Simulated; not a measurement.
# Relaxation around B on the Ge site in Ge₃N₄

B on the Ge site in Ge₃N₄, a crystal with space group P6₃/m: charge state +1, in a supercell of 56 atoms whose total spin moment was set to 2 μB. The atoms were relaxed with PBEsol.

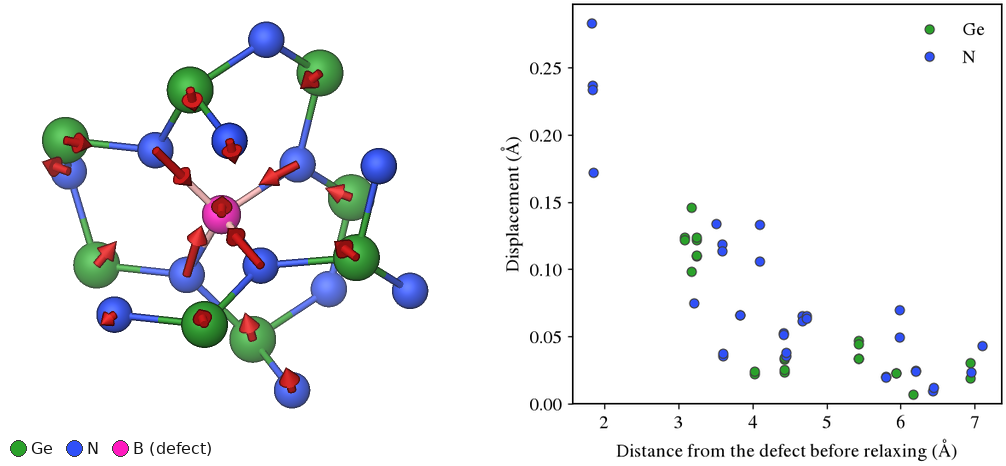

Left: the surroundings of the defect before relaxing, with arrows 5 times as long as the displacements. Right: how far each other atom moves.

The nearest neighbours of the B atom are four N. Their distance from it shrinks from 1.84 to 1.62 Å on average. B itself leaves the site's centre by 0.12 Å. The largest displacement of another atom is 0.28 Å; beyond 4.0 Å, half the shortest distance between a defect and its periodic image, no atom moves by more than 0.14 Å.

Cost of the run (relaxation of atoms, PBEsol, spin-polarised, Ge23BN32, 56 atoms, charge +1, k-mesh 1×1×1, cutoff 420 eV): 3.2 min of wall time on 4 threads of Arm Neoverse V1, shared host.
